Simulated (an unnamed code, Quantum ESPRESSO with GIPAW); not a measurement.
# K2NaYF6: from the crystal structure to its NMR spectrum, part 2 of 2

What would the 19F NMR spectrum of K2NaYF6 look like, and which site gives which line?

Quantum ESPRESSO with GIPAW; PBEsol.

So far. Step 2 (The SCF step): It converged in 13 cycles to an estimated accuracy of 7e-12 Ry, on 4 irreducible k-points.

### 3. Magnetic response

Level of this step: DFT, PBEsol, plane-wave PAW (pslibrary 1.0.0 recipes), scalar-relativistic, GIPAW shieldings (Quantum ESPRESSO with GIPAW).

A uniform field breaks periodicity, so gipaw.x applies it as a wave of small q and takes the limit. It solves for the first-order states, builds the induced current and gets the field at each nucleus by Biot–Savart; the PAW spheres add what the smooth waves miss near the nuclei. pawproj makes the reconstruction use the PAW data sets' own projectors.

Input file nmr.in:

```
&inputgipaw
  job = 'nmr'
  prefix = 'x'
  tmp_dir = './tmp/'
  restart_mode = 'from_scratch'
  verbosity = 'low'
  q_gipaw = 0.01
  spline_ps = .true.
  conv_threshold = 1.0d-14
  use_nmr_macroscopic_shape = .false.
  pawproj(1) = .true.
  pawproj(2) = .true.
  pawproj(3) = .true.
  pawproj(4) = .true.
/
```

Started as:

```sh
> mpirun -np 4 gipaw.x -in nmr.in > nmr.out
```

Output:

```text
[banner, memory and clock lines left out]
[a note of our patched build left out]

     Parallelizing q-star over 1 images

     IMPORTANT: XC functional enforced from input :
     Exchange-correlation= PBESOL
                           (   1   4  10   8   0   0   0)
     Any further DFT definition will be discarded
     Please, verify this is what you really want

[...]
projs nearly linearly dependent: l=0  n1,n2= 1, 2  s=  0.99281050
[...]
projs nearly linearly dependent: l=0  n1,n2= 1, 2  s=  0.99583929
[...]
alpha_pv=     92.4606 eV

     spline_ps is .false., expect some extrapolation errors

     q-space interpolation up to    90.00 Rydberg

     GIPAW job: nmr
     NMR macroscopic correction: no
[...]
Computing the magnetic susceptibility     isolve=0    ethr=  0.1000E-13
     Starting from scratch
     k-point #    1 of     4      pool #  1
[...]
End of magnetic susceptibility calculation

     f-sum rule (1st term):
           -72.3850          0.0000          0.0000
             0.0000        -72.3850          0.0000
             0.0000          0.0000        -72.3850

     f-sum rule (2nd term):
            -2.7876          0.0000          0.0000
             0.0000         -2.7876          0.0000
             0.0000          0.0000         -2.7876

     f-sum rule (should be   -75.1691):
           -75.1726          0.0000          0.0000
             0.0000        -75.1726          0.0000
             0.0000          0.0000        -75.1726

[... susceptibilities left out ...]
     Contributions to the NMR chemical shifts: -------------------------------

     Macroscopic shape contribution in ppm:                    0.00
             0.0000          0.0000          0.0000
             0.0000          0.0000          0.0000
             0.0000          0.0000          0.0000

     Core contribution in ppm:

     Atom  1  Y   pos: (  0.000000  0.000000  0.000000)  core sigma:        3553.05
     Atom  2  K   pos: (  0.353553  0.353553  0.353553)  core sigma:        1192.38
     Atom  3  K   pos: (  1.060660  1.060660  1.060660)  core sigma:        1192.38
     Atom  4  Na  pos: (  0.707107  0.707107  0.707107)  core sigma:         376.66
     Atom  5  F   pos: (  0.707107  0.707107  1.071714)  core sigma:         305.83
     Atom  6  F   pos: (  0.707107  1.071714  0.707107)  core sigma:         305.83
     Atom  7  F   pos: (  0.707107  0.342500  0.707107)  core sigma:         305.83
     Atom  8  F   pos: (  1.071714  0.707107  0.707107)  core sigma:         305.83
     Atom  9  F   pos: (  0.707107  0.707107  0.342500)  core sigma:         305.83
     Atom 10  F   pos: (  0.342500  0.707107  0.707107)  core sigma:         305.83

     Bare contribution in ppm:

     Atom  1  Y   pos: (  0.000000  0.000000  0.000000)  bare sigma:          67.52
[...]
Atom  2  K   pos: (  0.353553  0.353553  0.353553)  bare sigma:         128.28
[...]
Atom  3  K   pos: (  1.060660  1.060660  1.060660)  bare sigma:         128.28
[...]
Atom  4  Na  pos: (  0.707107  0.707107  0.707107)  bare sigma:         126.72
[...]
Atom  5  F   pos: (  0.707107  0.707107  1.071714)  bare sigma:          78.46
[...]
Atom  6  F   pos: (  0.707107  1.071714  0.707107)  bare sigma:          78.46
[...]
Atom  7  F   pos: (  0.707107  0.342500  0.707107)  bare sigma:          78.46
[...]
Atom  8  F   pos: (  1.071714  0.707107  0.707107)  bare sigma:          78.46
[...]
Atom  9  F   pos: (  0.707107  0.707107  0.342500)  bare sigma:          78.46
[...]
Atom 10  F   pos: (  0.342500  0.707107  0.707107)  bare sigma:          78.46
[...]
Diamagnetic contribution in ppm:

     Atom  1  Y   pos: (  0.000000  0.000000  0.000000)  dia sigma:         -28.32
[...]
Atom  2  K   pos: (  0.353553  0.353553  0.353553)  dia sigma:          -3.50
[...]
Atom  3  K   pos: (  1.060660  1.060660  1.060660)  dia sigma:          -3.50
[...]
Atom  4  Na  pos: (  0.707107  0.707107  0.707107)  dia sigma:         108.21
[...]
Atom  5  F   pos: (  0.707107  0.707107  1.071714)  dia sigma:          43.01
[...]
Atom  6  F   pos: (  0.707107  1.071714  0.707107)  dia sigma:          43.01
[...]
Atom  7  F   pos: (  0.707107  0.342500  0.707107)  dia sigma:          43.01
[...]
Atom  8  F   pos: (  1.071714  0.707107  0.707107)  dia sigma:          43.01
[...]
Atom  9  F   pos: (  0.707107  0.707107  0.342500)  dia sigma:          43.01
[...]
Atom 10  F   pos: (  0.342500  0.707107  0.707107)  dia sigma:          43.01
[...]
Paramagnetic contribution in ppm:

     Atom  1  Y   pos: (  0.000000  0.000000  0.000000)  para sigma:       -2008.24
[...]
Atom  2  K   pos: (  0.353553  0.353553  0.353553)  para sigma:        -173.73
[...]
Atom  3  K   pos: (  1.060660  1.060660  1.060660)  para sigma:        -173.73
[...]
Atom  4  Na  pos: (  0.707107  0.707107  0.707107)  para sigma:         600.14
[...]
Atom  5  F   pos: (  0.707107  0.707107  1.071714)  para sigma:         115.41
[...]
Atom  6  F   pos: (  0.707107  1.071714  0.707107)  para sigma:         115.41
[...]
Atom  7  F   pos: (  0.707107  0.342500  0.707107)  para sigma:         115.41
[...]
Atom  8  F   pos: (  1.071714  0.707107  0.707107)  para sigma:         115.41
[...]
Atom  9  F   pos: (  0.707107  0.707107  0.342500)  para sigma:         115.41
[...]
Atom 10  F   pos: (  0.342500  0.707107  0.707107)  para sigma:         115.41
[...]
Paramagnetic US occ-occ contribution in ppm:

     Atom  1  Y   pos: (  0.000000  0.000000  0.000000)  para_oo sigma:         -17.45
[...]
Atom  2  K   pos: (  0.353553  0.353553  0.353553)  para_oo sigma:          -0.45
[...]
Atom  3  K   pos: (  1.060660  1.060660  1.060660)  para_oo sigma:          -0.45
[...]
Atom  4  Na  pos: (  0.707107  0.707107  0.707107)  para_oo sigma:          -2.63
[...]
Atom  5  F   pos: (  0.707107  0.707107  1.071714)  para_oo sigma:           0.29
[...]
Atom  6  F   pos: (  0.707107  1.071714  0.707107)  para_oo sigma:           0.29
[...]
Atom  7  F   pos: (  0.707107  0.342500  0.707107)  para_oo sigma:           0.29
[...]
Atom  8  F   pos: (  1.071714  0.707107  0.707107)  para_oo sigma:           0.29
[...]
Atom  9  F   pos: (  0.707107  0.707107  0.342500)  para_oo sigma:           0.29
[...]
Atom 10  F   pos: (  0.342500  0.707107  0.707107)  para_oo sigma:           0.29
[...]
Paramagnetic US L_R Q_R contribution in ppm:

     Atom  1  Y   pos: (  0.000000  0.000000  0.000000)  para_lq sigma:         889.81
[...]
Atom  2  K   pos: (  0.353553  0.353553  0.353553)  para_lq sigma:         105.07
[...]
Atom  3  K   pos: (  1.060660  1.060660  1.060660)  para_lq sigma:         105.07
[...]
Atom  4  Na  pos: (  0.707107  0.707107  0.707107)  para_lq sigma:        -661.87
[...]
Atom  5  F   pos: (  0.707107  0.707107  1.071714)  para_lq sigma:        -313.52
[...]
Atom  6  F   pos: (  0.707107  1.071714  0.707107)  para_lq sigma:        -313.52
[...]
Atom  7  F   pos: (  0.707107  0.342500  0.707107)  para_lq sigma:        -313.52
[...]
Atom  8  F   pos: (  1.071714  0.707107  0.707107)  para_lq sigma:        -313.52
[...]
Atom  9  F   pos: (  0.707107  0.707107  0.342500)  para_lq sigma:        -313.52
[...]
Atom 10  F   pos: (  0.342500  0.707107  0.707107)  para_lq sigma:        -313.52
[...]
Total NMR chemical shifts in ppm: ---------------------------------------
     (adopting the Simpson convention for anisotropy and asymmetry)-----------

     Atom  1  Y   pos: (  0.000000  0.000000  0.000000)  Total sigma:        2456.38
          2456.3794         -0.0000          0.0000
            -0.0000       2456.3794          0.0000
             0.0000          0.0000       2456.3794

     Y       1    anisotropy:      0.00    eta:    0.0000
[...]
Atom  2  K   pos: (  0.353553  0.353553  0.353553)  Total sigma:        1248.05
          1248.0498         -0.0000         -0.0000
            -0.0000       1248.0498         -0.0000
            -0.0000         -0.0000       1248.0498

     K       2    anisotropy:      0.00    eta:    0.0000
[...]
Atom  3  K   pos: (  1.060660  1.060660  1.060660)  Total sigma:        1248.05
[... its tensor is left out ...]
     Atom  4  Na  pos: (  0.707107  0.707107  0.707107)  Total sigma:         547.24
           547.2415          0.0000          0.0000
             0.0000        547.2415          0.0000
             0.0000          0.0000        547.2415

     Na      4    anisotropy:      0.00    eta:    0.0000
[...]
Atom  5  F   pos: (  0.707107  0.707107  1.071714)  Total sigma:         229.48
           158.1210          0.0000          0.0000
             0.0000        158.1210          0.0000
             0.0000          0.0000        372.1844

     F       5    anisotropy:    214.06    eta:    0.0000
[...]
Atom  6  F   pos: (  0.707107  1.071714  0.707107)  Total sigma:         229.48
[... its tensor is left out ...]
     Atom  7  F   pos: (  0.707107  0.342500  0.707107)  Total sigma:         229.48
[... its tensor is left out ...]
     Atom  8  F   pos: (  1.071714  0.707107  0.707107)  Total sigma:         229.48
[... its tensor is left out ...]
     Atom  9  F   pos: (  0.707107  0.707107  0.342500)  Total sigma:         229.48
[... its tensor is left out ...]
     Atom 10  F   pos: (  0.342500  0.707107  0.707107)  Total sigma:         229.48
[... its tensor is left out ...]
```

Hardware: 4 MPI ranks of Arm Neoverse V1, shared host.

The f-sum rule is met to 0.0035 of 75.2 (0.005 %). Converged shieldings require that this miss be small, but a small miss does not prove them.

From the symmetric part of each tensor, with principal values σ11 ≤ σ22 ≤ σ33: σ_iso is their mean, the span is σ33 − σ11 and the skew 3(σ_iso − σ22)/span. (gipaw.x prints an anisotropy in another convention.)

```tsv
site	atom no.	atoms in cell	σ_iso (ppm)	span (ppm)	skew
Y	1	1	2456.4	0.0	-
K	2	2	1248.0	0.0	-
Na	4	1	547.2	0.0	-
F	5	6	229.5	214.1	1.00
```

The macroscopic shape term is switched off. For a spherical sample the valence susceptibility of this run would add about 7 ppm to every site, a rough estimate, since the susceptibility converges slowly and lacks part of the PAW terms. Differences within the crystal don't depend on it, but shieldings of different compounds can't be compared to better than a few ppm without it.

Y, K and Na sit on cubic site symmetry, where the tensor must be isotropic. An axis of order three or more runs through F, so two principal values coincide and the skew is ±1. In this run the largest span is that of F (site symmetry 4mm), with principal values 158.1, 158.1 and 372.2 ppm.

How the isotropic values are made up (ppm). The core part is that of the free atom's core; bare is the current of the smooth valence states; the last two are what the PAW spheres add to the diamagnetic and the paramagnetic current:

```tsv
site	core	bare	reconstruction, dia	reconstruction, para
Y	3553.1	67.5	-28.3	-1135.9
K	1192.4	128.3	-3.5	-69.1
Na	376.7	126.7	108.2	-64.4
F	305.8	78.5	43.0	-197.8
```

The quadrupolar nuclei (23Na and 39K) sit on sites where the field gradient vanishes by symmetry, so they have no quadrupolar coupling.

### 4. From shieldings to shifts

A shielding is counted from the bare nucleus and a shift from a reference compound, with the opposite sign. A fitted line does better than one reference, as its slope takes up part of the functional's error.

To turn shieldings into shifts, lines fitted to measured solids are used. 19F: δ = (90.6 − σ) / 1.258, zero at CFCl3, fitted to 14 measured values, from BaF2, BaLiF3, CdF2, InF3, K3YF6, KF, LiF, MgF2 and NaF and others, with a scatter of 7.1 ppm r.m.s. (CaF2, LaF3 and ScF3 fall off this line, as semilocal functionals put their cations' empty d or f shells too low, and are left out), on σ without the shape term; 23Na: δ = (539.3 − σ), zero at aqueous Na+, fitted to 4 measured values, from Na2Si2O5, NaCl, NaF and NaI, with a scatter of 2.1 ppm r.m.s., on σ without the shape term. Kinds of site that fitted badly were split off after the misses were seen, so the scatter is that of the points kept.

Covalently bonded atoms count as neighbours within 1.18 times the sum of their radii. Otherwise a cation's neighbours lie within 1.2 times its shortest bond (1.3 for large cations, each anion's radius taken off where they differ), and an anion's are the cations that count it.

```tsv
site	atom no.	atoms in cell	surroundings	bonds (Å)	δ_iso (ppm)
Y	1	1	YF6	2.159	-
K	2	2	KF12	3.153	-
Na	4	1	NaF6	2.299	-7.9
F	5	6	bound to YNaK4	2.16 to 3.15	-110.5
```

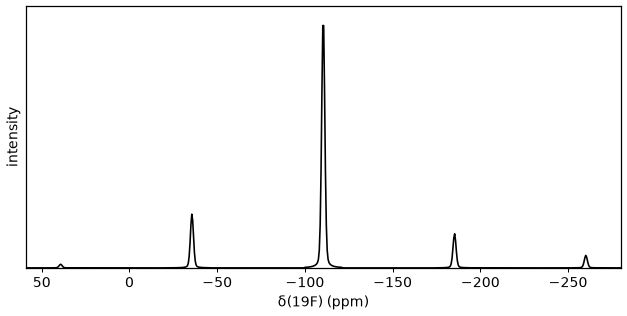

Simulated spectrum: 19F MAS at 60 kHz, 20 T (801.6 MHz), lines broadened by 2 ppm; rigid lattice, with dipolar and J couplings left out. Lines over 1.5 % of the strongest (ppm: area): -35.6: 0.21, -110.5: 1.00, -185.3: 0.13, -260.2: 0.05. Spinning sidebands lie 74.9 ppm apart.

Simulated spectrum, 23Na fast MAS, 14.1 T (158.9 MHz), lines broadened by 0.8 ppm; rigid lattice, with dipolar and J couplings and satellite transitions left out: a single narrow line at -7.9 ppm.

### 5. What the settings change

Each row names what was changed: another mesh tests the sampling of the zone; GIPAW's default projectors test the reconstruction.

Changes of σ_iso (ppm) against the run above (PBEsol, cutoffs 75 and 450 Ry, mesh 3×3×3).

```tsv
run	f-sum miss	Y	K	Na	F
mesh 4×4×4	0.0025	+0.2	+0.1	+0.0	+0.2
GIPAW's own projectors	0.0035	+0.9	-0.1	-18.4	-0.8
```

The largest move is -18.4 ppm, on Na, from GIPAW's own projectors.

### 6. Results

```json
{"19F shift": "-110.5 ppm", "23Na shift": "-7.9 ppm", "89Y shielding without shape term": "2456.4 ppm", "39K shielding without shape term": "1248.0 ppm"}
```

**Reading.** 19F has one site (bound to YNaK4), with isotropic shift -110.5 ppm. 23Na has one site (NaF6), with isotropic shift -7.9 ppm. Going to mesh 4×4×4 changes no isotropic shielding by more than 0.16 ppm, so the main run is converged in that respect. A higher cutoff was not carried through on these files. The scalar-relativistic files are used with non-relativistic response operators, which weighs most on the heavy atoms' own shieldings. This build of gipaw.x prints that it is not audited and that its numbers are no references by themselves. It also reports spline_ps as false although the input sets it; why was not traced.

[Banner, clock, file and message-heading lines were taken out of the pw.x and gipaw.x logs.]

[Logs are printed without paths, hosts, clocks, repeated set-up lines and the standing remarks that a program may print on its own settings, such as how far it seeks lower states.]

[Hosts, paths, dates, database ids (printed as entryN), source tags and the programs' standing remarks are cut or masked in the printed files.]

[Where no reference line passes its bar on scatter, no shift is given, so a measured shift of this compound may stand uncompared.]

[This study's Quantum ESPRESSO runs used a patched development version (8.0dev).]
